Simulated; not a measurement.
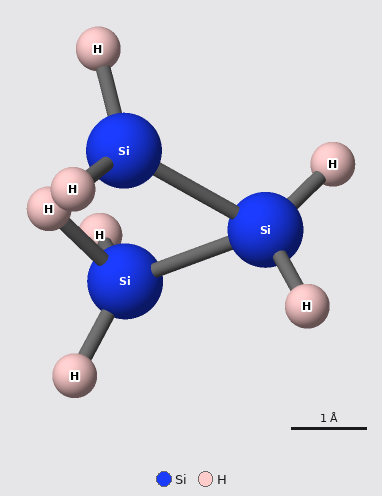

*The structure (ball-and-stick view, seen at a tilt).*

Bond lengths as drawn: H–Si 1.47 to 1.68 Å and Si–Si 2.33 Å.

# Si3H7 (charge +1): single-point calculation

System: Si3H7, charge +1.
Method: RKS PBE0-D4/def2-TZVPP.

The geometry is a minimum found at another level. The geometry comes from this level: PBE0-D4/def2-TZVP.

## The input
```yaml
crystal:
  periodic: [false, false, false]
  atoms:
    - {symbol: Si, position_ang: [-1.370182, -0.242447, -0.547855]}
    - {symbol: Si, position_ang: [0.319351, 1.329758, -0.263911]}
    - {symbol: Si, position_ang: [0.434665, -1.196267, 0.565518]}
    - {symbol: H, position_ang: [-2.555184, -0.017822, 0.299956]}
    - {symbol: H, position_ang: [-1.538516, -0.706739, -1.936938]}
    - {symbol: H, position_ang: [1.270133, 1.611150, -1.358076]}
    - {symbol: H, position_ang: [0.264060, 2.290450, 0.856094]}
    - {symbol: H, position_ang: [1.434154, -1.990915, -0.176051]}
    - {symbol: H, position_ang: [0.429129, -1.308971, 2.037811]}
    - {symbol: H, position_ang: [1.312391, 0.231802, 0.523442]}
basis:
  gaussian: {orbitals: def2-TZVPP}
total_charge: 1
hamiltonian: {xc: pbe0, dispersion: d4}
output: {orbitals: {seedname: orbitals}}
```

Hardware: 2 threads of Intel Xeon, 15 GiB of memory available, shared host.

Command:
```bash
dft run in.yaml --threads 2 --pin off --events-out ev --progress --plain --max-ram 4352MiB
```

## Log
```
Functional definition: PBE0
  name "PBE0"
  cite "Adamo & Barone, J. Chem. Phys. 110, 6158 (1999) doi:10.1063/1.478522"
  cite "Perdew, Burke & Ernzerhof, Phys. Rev. Lett. 77, 3865 (1996) doi:10.1103/PhysRevLett.77.3865"
  parent pbe
  parameter a = 0.25
  parameter kappa = 0.804
  parameter beta = 0.06672455060314922
  exchange = (1 - a)*pbe_x(kappa = kappa, mu = beta*pi^2/3) + a*exact_x
  correlation = pbe_c(beta = beta)
1286 factors; their error is unknown
mean field evaluation 1: about -23727.8134 eV, gradient 2.0e1 eV
mean field evaluation 2: about -23728.2230 eV, gradient 1.8e1 eV
mean field evaluation 4: about -23729.1401 eV, gradient 2.8e-1 eV
mean field evaluation 8: about -23729.1855 eV, gradient 2.7e-2 eV
mean field -23729.18550367 eV, -872.0314830402 hartree, gradient 8.5e-5 eV, S^2 0.000000; 0 other end points of the search recorded, 0 dependent functions left out
reference -23729.18554260 eV, -872.0314844711 hartree; 24, 24 occupied and 200, 200 virtual orbitals, 1286 factors
Total energy: -23729.35757995 eV, -872.0378067268 hartree
```

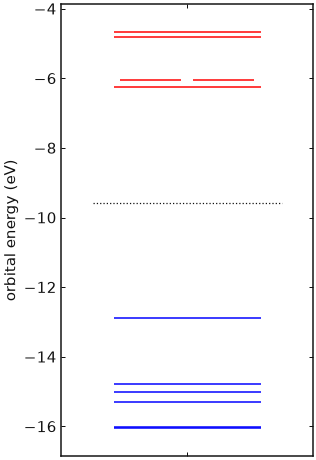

*Orbital energies near the frontier; the dotted line parts filled from empty levels, and levels within 0.02 eV of each other stand side by side.*

Highest filled −12.90 eV, lowest empty −6.25 eV, 6.65 eV apart.

## Summary

| quantity | value |
| --- | --- |
| outcome | converged |
| total energy | −23729.3576 eV |
| mean-field energy | −23729.1855 eV |
| dispersion energy | −0.1720 eV |
| SCF solution under orbital rotations | stable |
| HOMO | −12.90 eV |
| LUMO | −6.25 eV |
| wall time | 2.8 s (CPU time 5.2 s) |
| peak memory | 0.52 GiB |
